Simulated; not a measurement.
**GaHO2 (singlet): PBE, BLYP, r2SCAN, PBE0, B3LYP, wB97M-V over vertical spin and charge gaps and displaced geometries, cc-pVDZ**

How well do these functionals follow the top wave-function level for GaHO2 (singlet) over vertical spin and charge gaps and displaced geometries?

Computed with an electronic-structure code, Gaussian basis. Level: cc-pVDZ, all electrons in the functionals.

The runs, in order: PBE, BLYP, r2SCAN, PBE0, B3LYP, wB97M-V, at charge 0, singlet; charge 0, triplet; charge 1, doublet; displaced geometry v1; displaced geometry v2 (not every functional at every point).

23 further runs of the same task are left out: 14 that didn't finish, 9 set aside as unsound or not needed.

### Step 1. The system

The geometry is a PBE0/def2-TZVP stationary point (not a proven minimum). No spin-orbit coupling is included. The filled d shell of Ga may be among the frozen orbitals whatever the setting's name suggests; the logs give the count.

4 atoms, charge 0, spin multiplicity 1.

Atoms are counted from 1 here; the program's logs count them from 0.

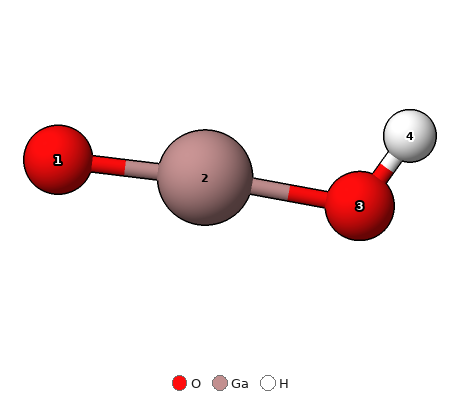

The geometry (oxygen red, gallium pink, hydrogen white); atoms are numbered from 1 in the order of the file.

No dispersion term is added; wB97M-V holds VV10 nonlocal correlation. B3LYP takes the VWN-RPA correlation.

The geometry shown and the zero of energy belong to the point charge 0, singlet. The yardstick, RCCSD(T), and other wave-function levels (R restricted, U unrestricted, valence and pair active spaces) come from earlier runs.

### Step 2. PBE, charge 0, singlet

Input file in.yaml:

```yaml
crystal:
  periodic: [false, false, false]
  atoms:
    - {symbol: O, position_ang: [-0.000009, -0.151064, 2.219967]}
    - {symbol: Ga, position_ang: [0.000021, -0.155864, 0.576530]}
    - {symbol: O, position_ang: [-0.000005, -0.267455, -1.166443]}
    - {symbol: H, position_ang: [-0.000007, 0.574382, -1.630054]}
basis:
  gaussian: {orbitals: cc-pVDZ}
hamiltonian: {xc: {name: PBE}}
output: {orbitals: {seedname: orbitals}}
```

Command:

```bash
dft run in.yaml --threads 1 --pin off --events-out ev --progress --plain --max-ram 2393MiB
```

Output (excerpt; [...] marks lines left out):

```text
Functional definition: PBE
  name "PBE"
  cite "Perdew, Burke & Ernzerhof, Phys. Rev. Lett. 77, 3865 (1996) doi:10.1103/PhysRevLett.77.3865"
  parent pbe
[...]
706 factors; their error is unknown
[...]
mean field -56475.17078896 eV, -2075.4242462485 hartree, gradient 6.6e-5 eV, S^2 0.000000; 0 other end points of the search recorded, 0 dependent functions left out
reference -56475.17082291 eV, -2075.4242474961 hartree; 24, 24 occupied and 36, 36 virtual orbitals, 706 factors
Total energy: -56475.17082291 eV, -2075.4242474961 hartree
```

Wall time 3.8 s (1 thread of Intel Xeon at 2.50GHz, shared host).

### Step 3. PBE, charge 0, triplet

in.yaml, as its differences from that of step 2:

```diff
@@ -9,2 +9,3 @@
   gaussian: {orbitals: cc-pVDZ}
+magnetization: {spin_polarized: true, initial_magnetization: 2}
 hamiltonian: {xc: {name: PBE}}
```

Launched as before.

Output (excerpt; [...] marks lines left out):

```text
Functional definition: PBE
  name "PBE"
  cite "Perdew, Burke & Ernzerhof, Phys. Rev. Lett. 77, 3865 (1996) doi:10.1103/PhysRevLett.77.3865"
  parent pbe
[...]
706 factors; their error is unknown
[...]
mean field -56471.76264870 eV, -2075.2989994042 hartree, gradient 3.1e-6 eV, S^2 2.003063; 6 other end points of the search recorded, 0 dependent functions left out
reference -56471.76268308 eV, -2075.2990006676 hartree; 25, 23 occupied and 35, 37 virtual orbitals, 706 factors
Total energy: -56471.76268308 eV, -2075.2990006676 hartree
```

It took 18 s on 1 thread of Intel Xeon at 2.50GHz, shared host.

From the report: ⟨S²⟩ of the determinant 2.003 (pure triplet: 2.00).

From charge 0, singlet: +78.6 kcal/mol.

### Step 4. PBE, charge 1, doublet

in.yaml, as its differences from that of step 3:

```diff
@@ -9,3 +9,4 @@
   gaussian: {orbitals: cc-pVDZ}
-magnetization: {spin_polarized: true, initial_magnetization: 2}
+total_charge: 1
+magnetization: {spin_polarized: true, initial_magnetization: 1}
 hamiltonian: {xc: {name: PBE}}
```

Launched as before.

Output (excerpt; [...] marks lines left out):

```text
Functional definition: PBE
  name "PBE"
  cite "Perdew, Burke & Ernzerhof, Phys. Rev. Lett. 77, 3865 (1996) doi:10.1103/PhysRevLett.77.3865"
  parent pbe
[...]
706 factors; their error is unknown
[...]
mean field -56465.03548791 eV, -2075.0517808049 hartree, gradient 5.3e-6 eV, S^2 0.755645; 5 other end points of the search recorded, 0 dependent functions left out
reference -56465.03552478 eV, -2075.0517821600 hartree; 24, 23 occupied and 36, 37 virtual orbitals, 706 factors
Total energy: -56465.03552478 eV, -2075.0517821600 hartree
```

Run time: 19 s. Hardware: 1 thread of Intel Xeon at 2.50GHz, shared host.

From the report: ⟨S²⟩ of the determinant 0.756 (pure doublet: 0.75).

From charge 0, singlet: +233.7 kcal/mol.

### Step 5. PBE, displaced geometry v1

Input file in.yaml:

```yaml
crystal:
  periodic: [false, false, false]
  atoms:
    - {symbol: O, position_ang: [0.002328, -0.152908, 2.242188]}
    - {symbol: Ga, position_ang: [0.001525, -0.173851, 0.587598]}
    - {symbol: O, position_ang: [0.049463, -0.226132, -1.197988]}
    - {symbol: H, position_ang: [-0.053316, 0.552891, -1.631797]}
basis:
  gaussian: {orbitals: cc-pVDZ}
hamiltonian: {xc: {name: PBE}}
output: {orbitals: {seedname: orbitals}}
```

The command is unchanged.

Output (excerpt; [...] marks lines left out):

```text
Functional definition: PBE
  name "PBE"
  cite "Perdew, Burke & Ernzerhof, Phys. Rev. Lett. 77, 3865 (1996) doi:10.1103/PhysRevLett.77.3865"
  parent pbe
[...]
706 factors; their error is unknown
[...]
mean field -56475.01114267 eV, -2075.4183793557 hartree, gradient 4.4e-5 eV, S^2 0.000000; 0 other end points of the search recorded, 0 dependent functions left out
reference -56475.01117658 eV, -2075.4183806018 hartree; 24, 24 occupied and 36, 36 virtual orbitals, 706 factors
Total energy: -56475.01117658 eV, -2075.4183806018 hartree
```

Run time: 2.5 s. Hardware: 1 thread of Intel Xeon at 2.50GHz, shared host.

From charge 0, singlet: +3.7 kcal/mol.

### Step 6. PBE, displaced geometry v2

Input file in.yaml:

```yaml
crystal:
  periodic: [false, false, false]
  atoms:
    - {symbol: O, position_ang: [0.125675, 0.013108, 1.671977]}
    - {symbol: Ga, position_ang: [-0.039169, 0.016681, 0.040133]}
    - {symbol: O, position_ang: [0.037425, -0.127333, -1.711020]}
    - {symbol: H, position_ang: [0.120532, 0.659234, -2.156417]}
basis:
  gaussian: {orbitals: cc-pVDZ}
hamiltonian: {xc: {name: PBE}}
output: {orbitals: {seedname: orbitals}}
```

The command is unchanged.

Output (excerpt; [...] marks lines left out):

```text
Functional definition: PBE
  name "PBE"
  cite "Perdew, Burke & Ernzerhof, Phys. Rev. Lett. 77, 3865 (1996) doi:10.1103/PhysRevLett.77.3865"
  parent pbe
[...]
706 factors; their error is unknown
[...]
mean field -56475.02316161 eV, -2075.4188210435 hartree, gradient 7.0e-5 eV, S^2 0.000000; 0 other end points of the search recorded, 0 dependent functions left out
reference -56475.02319584 eV, -2075.4188223014 hartree; 24, 24 occupied and 36, 36 virtual orbitals, 706 factors
Total energy: -56475.02319584 eV, -2075.4188223014 hartree
```

It took 3.4 s on 1 thread of Intel Xeon at 2.50GHz, shared host.

From charge 0, singlet: +3.4 kcal/mol.

### Step 7. BLYP, charge 0, singlet

Input file in.yaml:

```yaml
crystal:
  periodic: [false, false, false]
  atoms:
    - {symbol: O, position_ang: [-0.000009, -0.151064, 2.219967]}
    - {symbol: Ga, position_ang: [0.000021, -0.155864, 0.576530]}
    - {symbol: O, position_ang: [-0.000005, -0.267455, -1.166443]}
    - {symbol: H, position_ang: [-0.000007, 0.574382, -1.630054]}
basis:
  gaussian: {orbitals: cc-pVDZ}
hamiltonian: {xc: {name: BLYP}}
```

Launched as before.

Output (excerpt; [...] marks lines left out):

```text
Functional definition: BLYP
  name "BLYP"
  cite "Becke, Phys. Rev. A 38, 3098 (1988) doi:10.1103/PhysRevA.38.3098"
  cite "Lee, Yang & Parr, Phys. Rev. B 37, 785 (1988) doi:10.1103/PhysRevB.37.785"
[...]
706 factors; their error is unknown
[...]
mean field -56488.76202338 eV, -2075.9237149011 hartree, gradient 1.2e-5 eV, S^2 0.000000; 0 other end points of the search recorded, 0 dependent functions left out
reference -56488.76228389 eV, -2075.9237244748 hartree; 24, 24 occupied and 36, 36 virtual orbitals, 706 factors
Total energy: -56488.76228389 eV, -2075.9237244748 hartree
```

It took 3.6 s on 1 thread of Intel Xeon at 2.50GHz, shared host.

### Step 8. BLYP, displaced geometry v1

Input file in.yaml:

```yaml
crystal:
  periodic: [false, false, false]
  atoms:
    - {symbol: O, position_ang: [0.002328, -0.152908, 2.242188]}
    - {symbol: Ga, position_ang: [0.001525, -0.173851, 0.587598]}
    - {symbol: O, position_ang: [0.049463, -0.226132, -1.197988]}
    - {symbol: H, position_ang: [-0.053316, 0.552891, -1.631797]}
basis:
  gaussian: {orbitals: cc-pVDZ}
hamiltonian: {xc: {name: BLYP}}
```

Launched as before.

Output (excerpt; [...] marks lines left out):

```text
Functional definition: BLYP
  name "BLYP"
  cite "Becke, Phys. Rev. A 38, 3098 (1988) doi:10.1103/PhysRevA.38.3098"
  cite "Lee, Yang & Parr, Phys. Rev. B 37, 785 (1988) doi:10.1103/PhysRevB.37.785"
[...]
706 factors; their error is unknown
[...]
mean field -56488.61145342 eV, -2075.9181815570 hartree, gradient 6.4e-5 eV, S^2 0.000000; 0 other end points of the search recorded, 0 dependent functions left out
reference -56488.61171206 eV, -2075.9181910618 hartree; 24, 24 occupied and 36, 36 virtual orbitals, 706 factors
Total energy: -56488.61171206 eV, -2075.9181910618 hartree
```

Wall time 2.5 s (1 thread of Intel Xeon at 2.50GHz, shared host).

From charge 0, singlet: +3.5 kcal/mol.

### Step 9. BLYP, displaced geometry v2

Input file in.yaml:

```yaml
crystal:
  periodic: [false, false, false]
  atoms:
    - {symbol: O, position_ang: [0.125675, 0.013108, 1.671977]}
    - {symbol: Ga, position_ang: [-0.039169, 0.016681, 0.040133]}
    - {symbol: O, position_ang: [0.037425, -0.127333, -1.711020]}
    - {symbol: H, position_ang: [0.120532, 0.659234, -2.156417]}
basis:
  gaussian: {orbitals: cc-pVDZ}
hamiltonian: {xc: {name: BLYP}}
```

The command is unchanged.

Output (excerpt; [...] marks lines left out):

```text
Functional definition: BLYP
  name "BLYP"
  cite "Becke, Phys. Rev. A 38, 3098 (1988) doi:10.1103/PhysRevA.38.3098"
  cite "Lee, Yang & Parr, Phys. Rev. B 37, 785 (1988) doi:10.1103/PhysRevB.37.785"
[...]
706 factors; their error is unknown
[...]
mean field -56488.61259750 eV, -2075.9182236012 hartree, gradient 3.0e-5 eV, S^2 0.000000; 0 other end points of the search recorded, 0 dependent functions left out
reference -56488.61285707 eV, -2075.9182331401 hartree; 24, 24 occupied and 36, 36 virtual orbitals, 706 factors
Total energy: -56488.61285707 eV, -2075.9182331401 hartree
```

Wall time 2.7 s (1 thread of Intel Xeon at 2.50GHz, shared host).

From charge 0, singlet: +3.4 kcal/mol.

### Step 10. r2SCAN, charge 0, singlet

Input file in.yaml:

```yaml
crystal:
  periodic: [false, false, false]
  atoms:
    - {symbol: O, position_ang: [-0.000009, -0.151064, 2.219967]}
    - {symbol: Ga, position_ang: [0.000021, -0.155864, 0.576530]}
    - {symbol: O, position_ang: [-0.000005, -0.267455, -1.166443]}
    - {symbol: H, position_ang: [-0.000007, 0.574382, -1.630054]}
basis:
  gaussian: {orbitals: cc-pVDZ}
hamiltonian: {xc: {name: r2SCAN}}
output: {forces: true}
```

Same command.

Output (excerpt; [...] marks lines left out):

```text
Functional definition: r2SCAN
  name "r2SCAN"
  cite "Furness, Kaplan, Ning, Perdew & Sun, J. Phys. Chem. Lett. 11, 8208 (2020) doi:10.1021/acs.jpclett.0c02405"
  cite "Furness, Kaplan, Ning, Perdew & Sun, J. Phys. Chem. Lett. 11, 9248 (2020) doi:10.1021/acs.jpclett.0c03077"
  parent r2scan
[...]
706 factors; their error is unknown
[...]
Total energy: -56484.89473410 eV, -2075.7815946413 hartree
Atom 0 at    -0.000009    -0.151064     2.219967 Å, force     0.000025    -0.015115     0.685825 eV/Å
Atom 1 at     0.000021    -0.155864     0.576530 Å, force    -0.000050     0.106516    -0.148798 eV/Å
Atom 2 at    -0.000005    -0.267455    -1.166443 Å, force     0.000020    -0.531586    -0.379250 eV/Å
Atom 3 at    -0.000007     0.574382    -1.630054 Å, force     0.000006     0.440185    -0.157778 eV/Å
Dipole moment:     0.000020     0.278810    -0.799834 e Å
```

It took 6 s on 1 thread of Intel Xeon at 2.50GHz, shared host.

### Step 11. r2SCAN, charge 0, triplet

in.yaml, as its differences from that of step 10:

```diff
@@ -9,2 +9,3 @@
   gaussian: {orbitals: cc-pVDZ}
+magnetization: {spin_polarized: true, initial_magnetization: 2}
 hamiltonian: {xc: {name: r2SCAN}}
```

Same command.

Output:

```text
Functional definition: r2SCAN
  name "r2SCAN"
  cite "Furness, Kaplan, Ning, Perdew & Sun, J. Phys. Chem. Lett. 11, 8208 (2020) doi:10.1021/acs.jpclett.0c02405"
  cite "Furness, Kaplan, Ning, Perdew & Sun, J. Phys. Chem. Lett. 11, 9248 (2020) doi:10.1021/acs.jpclett.0c03077"
  parent r2scan
  parameter k0 = 0.174
  parameter k1 = 0.065
  parameter a1 = 4.9479
  exchange = r2scan_x(k0 = k0, k1 = k1, a1 = a1)
  correlation = r2scan_c
706 factors; their error is unknown
mean field evaluation 1: about -56474.3406 eV, gradient 4.4e1 eV
mean field evaluation 2: about -56406.7555 eV, gradient 1.2e2 eV
mean field evaluation 4: about -56481.2929 eV, gradient 8.6e0 eV
mean field evaluation 8: about -56481.6440 eV, gradient 6.2e-2 eV
mean field evaluation 16: about -56481.6184 eV, gradient 4.7e-5 eV
mean field evaluation 32: about -56481.5725 eV, gradient 1.5e-1 eV
mean field -56481.61839496 eV, -2075.6611913989 hartree, gradient 4.6e-7 eV, S^2 2.005081; 6 other end points of the search recorded, 0 dependent functions left out
the calculation of the forces begins
reference -56481.61840834 eV, -2075.6611918905 hartree; 25, 23 occupied and 35, 37 virtual orbitals, 706 factors
Total energy: -56481.61840834 eV, -2075.6611918905 hartree
Atom 0 at    -0.000009    -0.151064     2.219967 Å, force    -0.000296    -0.165522     7.438294 eV/Å
Atom 1 at     0.000021    -0.155864     0.576530 Å, force     0.000484     0.497931    -4.859476 eV/Å
Atom 2 at    -0.000005    -0.267455    -1.166443 Å, force    -0.000179    -1.057092    -2.160574 eV/Å
Atom 3 at    -0.000007     0.574382    -1.630054 Å, force    -0.000009     0.724683    -0.418243 eV/Å
Dipole moment:    -0.000039     0.208310    -0.215719 e Å
```

It took 47 s on 1 thread of Intel Xeon at 2.50GHz, shared host.

From the report: ⟨S²⟩ of the determinant 2.005 (pure triplet: 2.00).

From charge 0, singlet: +75.6 kcal/mol.

### Step 12. r2SCAN, charge 1, doublet

in.yaml, as its differences from that of step 11:

```diff
@@ -9,3 +9,4 @@
   gaussian: {orbitals: cc-pVDZ}
-magnetization: {spin_polarized: true, initial_magnetization: 2}
+total_charge: 1
+magnetization: {spin_polarized: true, initial_magnetization: 1}
 hamiltonian: {xc: {name: r2SCAN}}
```

Launched as before.

Output:

```text
Functional definition: r2SCAN
  name "r2SCAN"
  cite "Furness, Kaplan, Ning, Perdew & Sun, J. Phys. Chem. Lett. 11, 8208 (2020) doi:10.1021/acs.jpclett.0c02405"
  cite "Furness, Kaplan, Ning, Perdew & Sun, J. Phys. Chem. Lett. 11, 9248 (2020) doi:10.1021/acs.jpclett.0c03077"
  parent r2scan
  parameter k0 = 0.174
  parameter k1 = 0.065
  parameter a1 = 4.9479
  exchange = r2scan_x(k0 = k0, k1 = k1, a1 = a1)
  correlation = r2scan_c
706 factors; their error is unknown
mean field evaluation 1: about -56454.2918 eV, gradient 7.3e1 eV
mean field evaluation 2: about -56338.2831 eV, gradient 1.5e2 eV
mean field evaluation 4: about -56454.6136 eV, gradient 6.2e1 eV
mean field evaluation 8: about -56474.8618 eV, gradient 7.8e-1 eV
mean field evaluation 16: about -56474.8383 eV, gradient 6.7e-4 eV
mean field evaluation 32: about -56474.7952 eV, gradient 1.6e-1 eV
mean field -56474.83830795 eV, -2075.4120277968 hartree, gradient 5.8e-7 eV, S^2 0.756812; 5 other end points of the search recorded, 0 dependent functions left out
the calculation of the forces begins
reference -56474.83832326 eV, -2075.4120283596 hartree; 24, 23 occupied and 36, 37 virtual orbitals, 706 factors
Total energy: -56474.83832326 eV, -2075.4120283596 hartree
Atom 0 at    -0.000009    -0.151064     2.219967 Å, force    -0.000054    -0.058795     4.535269 eV/Å
Atom 1 at     0.000021    -0.155864     0.576530 Å, force     0.000019     0.054900    -5.173939 eV/Å
Atom 2 at    -0.000005    -0.267455    -1.166443 Å, force     0.000031    -0.867479     1.182589 eV/Å
Atom 3 at    -0.000007     0.574382    -1.630054 Å, force     0.000004     0.871374    -0.543920 eV/Å
Dipole moment:     0.000020     0.299317    -0.283434 e Å
```

Wall time 46 s (1 thread of Intel Xeon at 2.50GHz, shared host).

From the report: ⟨S²⟩ of the determinant 0.757 (pure doublet: 0.75).

From charge 0, singlet: +231.9 kcal/mol.

### Step 13. r2SCAN, displaced geometry v1

Input file in.yaml:

```yaml
crystal:
  periodic: [false, false, false]
  atoms:
    - {symbol: O, position_ang: [0.002328, -0.152908, 2.242188]}
    - {symbol: Ga, position_ang: [0.001525, -0.173851, 0.587598]}
    - {symbol: O, position_ang: [0.049463, -0.226132, -1.197988]}
    - {symbol: H, position_ang: [-0.053316, 0.552891, -1.631797]}
basis:
  gaussian: {orbitals: cc-pVDZ}
hamiltonian: {xc: {name: r2SCAN}}
output: {forces: true}
```

Launched as before.

Output (excerpt; [...] marks lines left out):

```text
Functional definition: r2SCAN
  name "r2SCAN"
  cite "Furness, Kaplan, Ning, Perdew & Sun, J. Phys. Chem. Lett. 11, 8208 (2020) doi:10.1021/acs.jpclett.0c02405"
  cite "Furness, Kaplan, Ning, Perdew & Sun, J. Phys. Chem. Lett. 11, 9248 (2020) doi:10.1021/acs.jpclett.0c03077"
  parent r2scan
[...]
706 factors; their error is unknown
[...]
Total energy: -56484.73579750 eV, -2075.7757538292 hartree
Atom 0 at     0.002328    -0.152908     2.242188 Å, force    -0.016323    -0.068959     0.215300 eV/Å
Atom 1 at     0.001525    -0.173851     0.587598 Å, force     0.034226     0.208016    -0.848112 eV/Å
Atom 2 at     0.049463    -0.226132    -1.197988 Å, force     0.541414    -4.307273     2.744992 eV/Å
Atom 3 at    -0.053316     0.552891    -1.631797 Å, force    -0.559317     4.168216    -2.112180 eV/Å
Dipole moment:    -0.040742     0.244354    -0.758083 e Å
```

Wall time 8 s (1 thread of Intel Xeon at 2.50GHz, shared host).

From charge 0, singlet: +3.7 kcal/mol.

### Step 14. r2SCAN, displaced geometry v2

Input file in.yaml:

```yaml
crystal:
  periodic: [false, false, false]
  atoms:
    - {symbol: O, position_ang: [0.125675, 0.013108, 1.671977]}
    - {symbol: Ga, position_ang: [-0.039169, 0.016681, 0.040133]}
    - {symbol: O, position_ang: [0.037425, -0.127333, -1.711020]}
    - {symbol: H, position_ang: [0.120532, 0.659234, -2.156417]}
basis:
  gaussian: {orbitals: cc-pVDZ}
hamiltonian: {xc: {name: r2SCAN}}
output: {forces: true}
```

Same command.

Output (excerpt; [...] marks lines left out):

```text
Functional definition: r2SCAN
  name "r2SCAN"
  cite "Furness, Kaplan, Ning, Perdew & Sun, J. Phys. Chem. Lett. 11, 8208 (2020) doi:10.1021/acs.jpclett.0c02405"
  cite "Furness, Kaplan, Ning, Perdew & Sun, J. Phys. Chem. Lett. 11, 9248 (2020) doi:10.1021/acs.jpclett.0c03077"
  parent r2scan
[...]
706 factors; their error is unknown
[...]
Total energy: -56484.76454494 eV, -2075.7768102780 hartree
Atom 0 at     0.125675     0.013108     1.671977 Å, force    -0.085219     0.009955     0.868952 eV/Å
Atom 1 at    -0.039169     0.016681     0.040133 Å, force     0.231930     0.008816    -0.663229 eV/Å
Atom 2 at     0.037425    -0.127333    -1.711020 Å, force    -0.480182    -3.430358     1.697380 eV/Å
Atom 3 at     0.120532     0.659234    -2.156417 Å, force     0.333471     3.411587    -1.903104 eV/Å
Dipole moment:    -0.076215     0.273617    -0.775729 e Å
```

Wall time 8.1 s (1 thread of Intel Xeon at 2.50GHz, shared host).

From charge 0, singlet: +3.0 kcal/mol.

### Step 15. PBE0, charge 0, singlet

Input file in.yaml:

```yaml
crystal:
  periodic: [false, false, false]
  atoms:
    - {symbol: O, position_ang: [-0.000009, -0.151064, 2.219967]}
    - {symbol: Ga, position_ang: [0.000021, -0.155864, 0.576530]}
    - {symbol: O, position_ang: [-0.000005, -0.267455, -1.166443]}
    - {symbol: H, position_ang: [-0.000007, 0.574382, -1.630054]}
basis:
  gaussian: {orbitals: cc-pVDZ}
hamiltonian: {xc: {name: PBE0}}
output: {forces: true, orbitals: {seedname: orbitals}}
```

Launched as before.

Output (excerpt; [...] marks lines left out):

```text
Functional definition: PBE0
  name "PBE0"
  cite "Adamo & Barone, J. Chem. Phys. 110, 6158 (1999) doi:10.1063/1.478522"
  cite "Perdew, Burke & Ernzerhof, Phys. Rev. Lett. 77, 3865 (1996) doi:10.1103/PhysRevLett.77.3865"
  parent pbe
[...]
625 factors; integrals over basis functions are off by at most 1.2e-3 eV
[...]
Total energy: -56475.80712918 eV, -2075.4476313202 hartree
Atom 0 at    -0.000009    -0.151064     2.219967 Å, force     0.000028     0.003805     0.605250 eV/Å
Atom 1 at     0.000021    -0.155864     0.576530 Å, force    -0.000056     0.052285    -0.097439 eV/Å
Atom 2 at    -0.000005    -0.267455    -1.166443 Å, force     0.000023    -0.337710    -0.405512 eV/Å
Atom 3 at    -0.000007     0.574382    -1.630054 Å, force     0.000004     0.281620    -0.102298 eV/Å
Dipole moment:     0.000022     0.287789    -0.828272 e Å
```

It took 5.5 s on 1 thread of Intel Xeon at 2.50GHz, shared host.

(Part 1 of 3 ends here.)
